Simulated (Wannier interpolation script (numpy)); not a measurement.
# The intrinsic anomalous Hall effect of CrO₂

CrO₂, tetragonal, space group P4₂/mnm (No. 136); a = 4.421 Å and c = 2.917 Å. The ferromagnetic state has a spin moment of 4.00 μB a primitive cell. PBE with spin–orbit coupling in Quantum ESPRESSO, Wannier interpolation from 3 × 3 × 4 to 75 × 75 × 100 k-points, with Fermi occupations at 300 K. Moments lie along the c axis. The conductivity is counted along the magnetisation, which points against the majority spins.

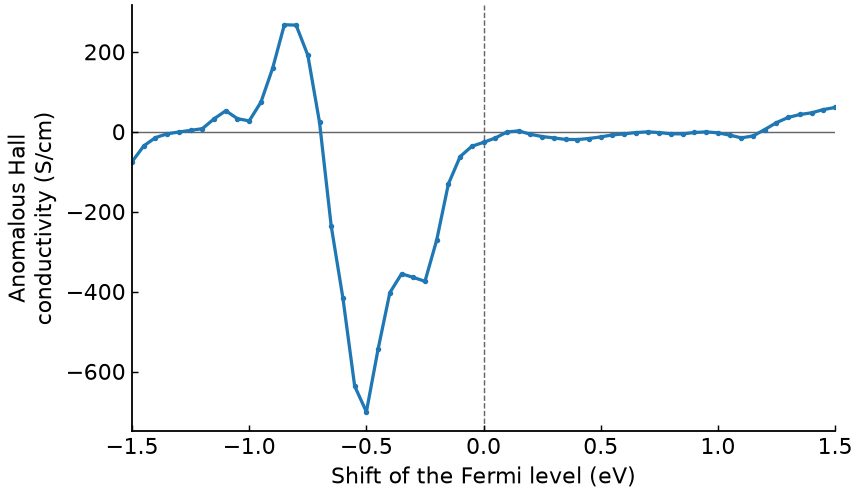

**How large is the anomalous Hall conductivity at the Fermi level?** −26 S/cm.

**Where does the curve lie farthest from zero?** At −0.50 eV, where it reaches −701 S/cm.

**Would a small change of filling matter?** Yes: within ±0.1 eV the value runs from −62 to 0 S/cm.

The unnamed code, with its own potentials, gives −29 S/cm for the same cell, so the digits say more than the method can. Small kinks in the curve can come from the finite mesh. The shift moves the filling alone; the bands stay those of the pure crystal. This is the intrinsic part alone; skew scattering and side jump are left out.

Unless a measurement is named, the values are calculated.

Measured cost of this study's runs, whether or not they are used above (PBE, spin-orbit, CrO2, 6 atoms, cutoff 966 eV), on shared hosts:

| program | run | k-mesh | hardware | wall time |
| --- | --- | --- | --- | --- |
| Quantum ESPRESSO's pw.x | SCF | 4×4×6 | 8 MPI ranks of Arm Neoverse V2 | 41 s |
| Quantum ESPRESSO's pw.x | states at fixed density | 3×3×4 | 8 MPI ranks of Arm Neoverse V2 | 57 s |
| Wannier interpolation script | sums over meshes up to 75×75×100 | 3×3×4 | 8 threads of Arm Neoverse V2 | 1.9 min |

Each time is that of one step. Some steps read the files of earlier runs, which need not all be listed here.
